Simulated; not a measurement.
**C₄H₃F₃O₂: a spread of methods and bases**

Aim: run C₄H₃F₃O₂ under a spread of inputs, and see what each costs and gives.

The runs use an electronic-structure code, Gaussian basis; the settings change from run to run.

**1. The geometry**

An earlier PBE0-D4 in a triple-zeta def2 set relaxation fixed the geometry.

SMILES `O=CCC(=O)C(F)(F)F`, 12 atoms, charge 0, spin multiplicity 1.

Atoms are counted from 1 here; the program's logs count them from 0.

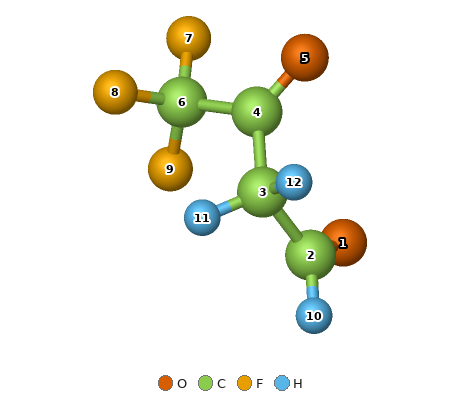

The structure; oxygen orange, carbon green, fluorine amber, hydrogen blue; atoms are numbered from 1 in the order of the file.

Geometry (Å):

```mol
C4H3F3O2
  3D, bonds by distance, orders not assigned

 12 11  0  0  0  0  0  0  0  0999 V2000
   -0.2473   -1.5677   -1.6119 O   0  0
    0.6233   -1.5307   -0.7943 C   0  0
    0.9782   -0.3092    0.0277 C   0  0
    0.0643    0.8518   -0.2543 C   0  0
    0.2638    1.6767   -1.0920 O   0  0
   -1.1889    0.9472    0.6484 C   0  0
   -2.0682    1.8126    0.1887 F   0  0
   -0.7997    1.3387    1.8726 F   0  0
   -1.7775   -0.2445    0.7760 F   0  0
    1.2585   -2.4150   -0.5820 H   0  0
    0.9681   -0.5935    1.0849 H   0  0
    2.0023   -0.0215   -0.2298 H   0  0
  1  2  8  0
  2  3  8  0
  3  4  8  0
  4  5  8  0
  4  6  8  0
  6  7  8  0
  6  8  8  0
  6  9  8  0
  2 10  8  0
  3 11  8  0
  3 12  8  0
M  END
```

**2. PBE/def2-TZVPD**

Options: atoms shaken by 0.08 Å, D4 dispersion, the search for lower states set to light.

Contents of in.yaml:

```yaml
crystal:
  periodic: [false, false, false]
  atoms:
    - {symbol: O, position_ang: [-0.253848, -1.680156, -1.556187]}
    - {symbol: C, position_ang: [0.609444, -1.590293, -0.776440]}
    - {symbol: C, position_ang: [0.957371, -0.267842, 0.008979]}
    - {symbol: C, position_ang: [0.084410, 0.746395, -0.282449]}
    - {symbol: O, position_ang: [0.250005, 1.610844, -0.978220]}
    - {symbol: C, position_ang: [-1.203888, 0.981001, 0.598854]}
    - {symbol: F, position_ang: [-2.020720, 1.907229, 0.278589]}
    - {symbol: F, position_ang: [-0.834408, 1.294846, 1.880395]}
    - {symbol: F, position_ang: [-1.852160, -0.117034, 0.842498]}
    - {symbol: H, position_ang: [1.310807, -2.467757, -0.472182]}
    - {symbol: H, position_ang: [0.937353, -0.435717, 1.134222]}
    - {symbol: H, position_ang: [2.042071, 0.007507, -0.151068]}
basis:
  gaussian: {orbitals: def2-TZVPD}
hamiltonian: {xc: {name: PBE}, dispersion: d4}
scf: {lower_state_search: light}
```

Launch:

```
> dft run in.yaml --threads 2 --pin off --events-out ev --progress --plain --max-ram 32768MiB --backend cuda --devices 0, --max-vram 18GiB
```

What it wrote:

```text
Functional definition: PBE
  name "PBE"
  cite "Perdew, Burke & Ernzerhof, Phys. Rev. Lett. 77, 3865 (1996) doi:10.1103/PhysRevLett.77.3865"
  parent pbe
  parameter kappa = 0.804
  parameter beta = 0.06672455060314922
  exchange = pbe_x(kappa = kappa, mu = beta*pi^2/3)
  correlation = pbe_c(beta = beta)
1808 factors; their error is unknown
mean field evaluation 1: about -16417.5355 eV, gradient 8.3e1 eV
mean field evaluation 2: about -16386.6293 eV, gradient 1.5e2 eV
mean field evaluation 4: about -16429.2097 eV, gradient 1.3e1 eV
mean field evaluation 8: about -16429.5253 eV, gradient 2.1e-1 eV
mean field evaluation 16: about -16429.4889 eV, gradient 2.0e-3 eV
mean field -16429.48892169 eV, -603.7725815644 hartree, gradient 3.3e-5 eV, S^2 0.000000; 0 other end points of the search recorded, 0 dependent functions left out
reference -16429.48899031 eV, -603.7725840864 hartree; 35, 35 occupied and 340, 340 virtual orbitals, 1808 factors
Total energy: -16429.76811872 eV, -603.7828418662 hartree
```

Run time: 14 s. Hardware: 1 × H100 (card shared with other runs) with 2 threads of AMD EPYC 7R13, shared host; peak host memory 0.87 GiB.

**3. BHLYP/def2-SVP**

Options: high accuracy.

Contents of in.yaml:

```yaml
crystal:
  periodic: [false, false, false]
  atoms:
    - {symbol: O, position_ang: [-0.247270, -1.567687, -1.611867]}
    - {symbol: C, position_ang: [0.623334, -1.530667, -0.794297]}
    - {symbol: C, position_ang: [0.978233, -0.309222, 0.027687]}
    - {symbol: C, position_ang: [0.064349, 0.851753, -0.254317]}
    - {symbol: O, position_ang: [0.263807, 1.676738, -1.092023]}
    - {symbol: C, position_ang: [-1.188926, 0.947178, 0.648425]}
    - {symbol: F, position_ang: [-2.068152, 1.812604, 0.188703]}
    - {symbol: F, position_ang: [-0.799749, 1.338676, 1.872560]}
    - {symbol: F, position_ang: [-1.777500, -0.244462, 0.775982]}
    - {symbol: H, position_ang: [1.258477, -2.414975, -0.581966]}
    - {symbol: H, position_ang: [0.968095, -0.593524, 1.084915]}
    - {symbol: H, position_ang: [2.002305, -0.021510, -0.229802]}
basis:
  gaussian: {orbitals: def2-SVP}
hamiltonian: {xc: {name: BHLYP}}
accuracy: high
```

Launch:

```
> dft run in.yaml --threads 2 --pin off --events-out ev --progress --plain --max-ram 32768MiB --backend cpu
```

What it wrote:

```text
Functional definition: BHLYP
  name "BHLYP"
  cite "Becke, J. Chem. Phys. 98, 1372 (1993) doi:10.1063/1.464304"
  cite "Becke, Phys. Rev. A 38, 3098 (1988) doi:10.1103/PhysRevA.38.3098"
  cite "Lee, Yang & Parr, Phys. Rev. B 37, 785 (1988) doi:10.1103/PhysRevB.37.785"
  parameter a = 0.5
  exchange = (1 - a)*b88_x + a*exact_x
  correlation = lyp_c
3310 factors; integrals over basis functions are off by at most 7.1e-9 eV
mean field evaluation 1: about -16412.4621 eV, gradient 6.4e1 eV
mean field evaluation 2: about -16407.5799 eV, gradient 8.6e1 eV
mean field evaluation 4: about -16419.7520 eV, gradient 3.8e0 eV
mean field evaluation 8: about -16420.6415 eV, gradient 5.5e-1 eV
mean field evaluation 16: about -16420.6421 eV, gradient 6.4e-4 eV
mean field -16420.64213466 eV, -603.4474681377 hartree, gradient 3.3e-8 eV, S^2 0.000000; 0 other end points of the search recorded, 0 dependent functions left out
reference -16420.64215948 eV, -603.4474690499 hartree; 35, 35 occupied and 106, 106 virtual orbitals, 3310 factors
Total energy: -16420.64215948 eV, -603.4474690499 hartree
```

It took 9.5 s on 2 threads of AMD EPYC 7R13, shared host; peak memory 0.8 GiB.

**4. wB97X-V/cc-pVTZ**

in.yaml, as its differences from that of step 3:

```diff
@@ -16,4 +16,4 @@
 basis:
-  gaussian: {orbitals: def2-SVP}
-hamiltonian: {xc: {name: BHLYP}}
-accuracy: high
+  gaussian: {orbitals: cc-pVTZ}
+hamiltonian: {xc: {name: wB97X-V}}
+output: {forces: true}
```

Launch:

```
> dft run in.yaml --threads 2 --pin off --events-out ev --progress --plain --max-ram 32768MiB --backend cuda --devices 0, --max-vram 18GiB
```

What it wrote:

```text
Functional definition: wB97X-V
  name "wB97X-V"
  cite "Mardirossian & Head-Gordon, Phys. Chem. Chem. Phys. 16, 9904 (2014) doi:10.1039/C3CP54374A"
  cite "Becke, J. Chem. Phys. 107, 8554 (1997) doi:10.1063/1.475007"
  cite "Vydrov & Van Voorhis, J. Chem. Phys. 133, 244103 (2010) doi:10.1063/1.3521275"
  parameter omega = 0.3/bohr
  parameter cx = 0.167
  parameter cx1 = 0.603
  parameter cx2 = 1.194
  parameter css0 = 0.556
  parameter css1 = -0.257
  parameter cos0 = 1.219
  parameter cos1 = -1.850
  parameter b = 6.0
  parameter c = 0.01
  exchange = spin_sum(e_x_unif_sr(omega)*poly(b97_u_x, 1 - cx, cx1, cx2)) + cx*exact_x_sr(omega) + exact_x_lr(omega)
  correlation = spin_sum(e_c_pw_same_spin*poly(b97_u_same, css0, css1))
      + integral(e_c_pw_opposite_spin*poly(b97_u_opposite, cos0, cos1)) + vv10(b, c)
1608 factors; their error is unknown
354 factors; integrals over basis functions are off by at most 5.4e-6 eV
mean field evaluation 1: about -16433.6879 eV, gradient 7.0e1 eV
mean field evaluation 2: about -16429.8150 eV, gradient 9.1e1 eV
mean field evaluation 4: about -16441.7704 eV, gradient 4.1e0 eV
mean field evaluation 8: about -16441.8060 eV, gradient 1.0e-1 eV
mean field evaluation 16: about -16441.7787 eV, gradient 7.1e-4 eV
mean field -16441.77870501 eV, -604.2242227712 hartree, gradient 2.1e-5 eV, S^2 0.000000; 0 other end points of the search recorded, 0 dependent functions left out
the calculation of the forces begins
reference -16441.77870353 eV, -604.2242227169 hartree; 35, 35 occupied and 277, 277 virtual orbitals, 1608 factors
Total energy: -16441.77870353 eV, -604.2242227169 hartree
Atom 0 at    -0.247270    -1.567687    -1.611867 Å, force    -0.303676     0.029465    -0.249961 eV/Å
Atom 1 at     0.623334    -1.530667    -0.794297 Å, force     0.281102    -0.143803     0.206673 eV/Å
Atom 2 at     0.978233    -0.309222     0.027687 Å, force     0.203975    -0.048827     0.131721 eV/Å
Atom 3 at     0.064349     0.851753    -0.254317 Å, force    -0.165670    -0.120886     0.140411 eV/Å
Atom 4 at     0.263807     1.676738    -1.092023 Å, force     0.064216     0.253739    -0.245793 eV/Å
Atom 5 at    -1.188926     0.947178     0.648425 Å, force     0.186977    -0.000801    -0.123124 eV/Å
Atom 6 at    -2.068152     1.812604     0.188703 Å, force    -0.209490     0.218448    -0.122714 eV/Å
Atom 7 at    -0.799749     1.338676     1.872560 Å, force     0.094552     0.069387     0.252424 eV/Å
Atom 8 at    -1.777500    -0.244462     0.775982 Å, force    -0.109966    -0.287063     0.017714 eV/Å
Atom 9 at     1.258477    -2.414975    -0.581966 Å, force    -0.021750     0.003015    -0.021092 eV/Å
Atom 10 at     0.968095    -0.593524     1.084915 Å, force    -0.015705     0.014352     0.016918 eV/Å
Atom 11 at     2.002305    -0.021510    -0.229802 Å, force    -0.004566     0.012973    -0.003178 eV/Å
Dipole moment:     0.597778    -0.351449     0.458786 e Å
```

It took 17 s on 1 × H100 (card shared with other runs) with 2 threads of AMD EPYC 7R13, shared host; peak host memory 0.95 GiB.

Largest force 0.394 eV/Å, dipole 3.99 D.

**5. B3LYP5/6-31G***

Set apart from the defaults: atoms shaken by 0.03 Å, the search for lower states set to light.

Contents of in.yaml:

```yaml
crystal:
  periodic: [false, false, false]
  atoms:
    - {symbol: O, position_ang: [-0.269209, -1.581769, -1.579271]}
    - {symbol: C, position_ang: [0.621167, -1.469584, -0.713924]}
    - {symbol: C, position_ang: [0.991269, -0.349585, 0.049459]}
    - {symbol: C, position_ang: [0.060117, 0.846520, -0.253611]}
    - {symbol: O, position_ang: [0.288341, 1.666899, -1.084903]}
    - {symbol: C, position_ang: [-1.190733, 0.975687, 0.675066]}
    - {symbol: F, position_ang: [-2.084293, 1.748400, 0.177002]}
    - {symbol: F, position_ang: [-0.756393, 1.327316, 1.865201]}
    - {symbol: F, position_ang: [-1.745578, -0.221924, 0.747998]}
    - {symbol: H, position_ang: [1.283516, -2.422859, -0.565689]}
    - {symbol: H, position_ang: [0.970655, -0.544570, 1.053923]}
    - {symbol: H, position_ang: [2.017070, -0.014934, -0.222282]}
basis:
  gaussian: {orbitals: "6-31G*"}
hamiltonian: {xc: {name: B3LYP5}}
scf: {lower_state_search: light}
output: {forces: true}
```

Launch:

```
> dft run in.yaml --threads 2 --pin off --events-out ev --progress --plain --max-ram 32768MiB --backend cpu
```

What it wrote:

```text
Functional definition: B3LYP5
  name "B3LYP5"
  cite "Stephens, Devlin, Chabalowski & Frisch, J. Phys. Chem. 98, 11623 (1994) doi:10.1021/j100096a001"
  cite "Becke, Phys. Rev. A 38, 3098 (1988) doi:10.1103/PhysRevA.38.3098"
  cite "Lee, Yang & Parr, Phys. Rev. B 37, 785 (1988) doi:10.1103/PhysRevB.37.785"
  cite "Vosko, Wilk & Nusair, Can. J. Phys. 58, 1200 (1980) doi:10.1139/p80-159"
  parameter a0 = 0.2
  parameter ax = 0.72
  parameter ac = 0.81
  exchange = (1 - a0 - ax)*slater_x + ax*b88_x + a0*exact_x
  correlation = (1 - ac)*vwn5_c + ac*lyp_c
1303 factors; integrals over basis functions are off by at most 7.6e-4 eV
mean field evaluation 1: about -16423.4296 eV, gradient 7.1e1 eV
mean field evaluation 2: about -16400.9667 eV, gradient 1.3e2 eV
mean field evaluation 4: about -16432.0776 eV, gradient 7.2e0 eV
mean field evaluation 8: about -16432.4988 eV, gradient 1.5e0 eV
mean field evaluation 16: about -16432.5032 eV, gradient 1.8e-4 eV
mean field -16432.50318040 eV, -603.8833535290 hartree, gradient 1.9e-5 eV, S^2 0.000000; 0 other end points of the search recorded, 0 dependent functions left out
the calculation of the forces begins
reference -16432.50334846 eV, -603.8833597050 hartree; 35, 35 occupied and 106, 106 virtual orbitals, 1303 factors
Total energy: -16432.50334846 eV, -603.8833597050 hartree
Atom 0 at    -0.269209    -1.581769    -1.579271 Å, force     1.547793     0.944053     1.986101 eV/Å
Atom 1 at     0.621167    -1.469584    -0.713924 Å, force    -1.153126    -5.398770    -3.822893 eV/Å
Atom 2 at     0.991269    -0.349585     0.049459 Å, force     0.344649     4.205388    -1.379370 eV/Å
Atom 3 at     0.060117     0.846520    -0.253611 Å, force    -0.039100    -0.353180     1.001336 eV/Å
Atom 4 at     0.288341     1.666899    -1.084903 Å, force     0.215364     0.842872    -0.956182 eV/Å
Atom 5 at    -1.190733     0.975687     0.675066 Å, force     2.036581    -1.781590    -1.909166 eV/Å
Atom 6 at    -2.084293     1.748400     0.177002 Å, force    -1.443335     2.377181    -0.420621 eV/Å
Atom 7 at    -0.756393     1.327316     1.865201 Å, force     0.008344     0.824324     1.605166 eV/Å
Atom 8 at    -1.745578    -0.221924     0.747998 Å, force    -0.615747    -1.817718     0.707469 eV/Å
Atom 9 at     1.283516    -2.422859    -0.565689 Å, force    -0.708809     1.265669     0.129662 eV/Å
Atom 10 at     0.970655    -0.544570     1.053923 Å, force     0.132345    -0.788527     2.948349 eV/Å
Atom 11 at     2.017070    -0.014934    -0.222282 Å, force    -0.324960    -0.319700     0.110150 eV/Å
Dipole moment:     0.503625    -0.150586     0.563127 e Å
```

Run time: 3.5 s. Hardware: 2 threads of AMD EPYC 7R13, shared host; peak memory 0.4 GiB.

Largest force 6.715 eV/Å, dipole 3.70 D.

(Continued in part 2 of 2.)
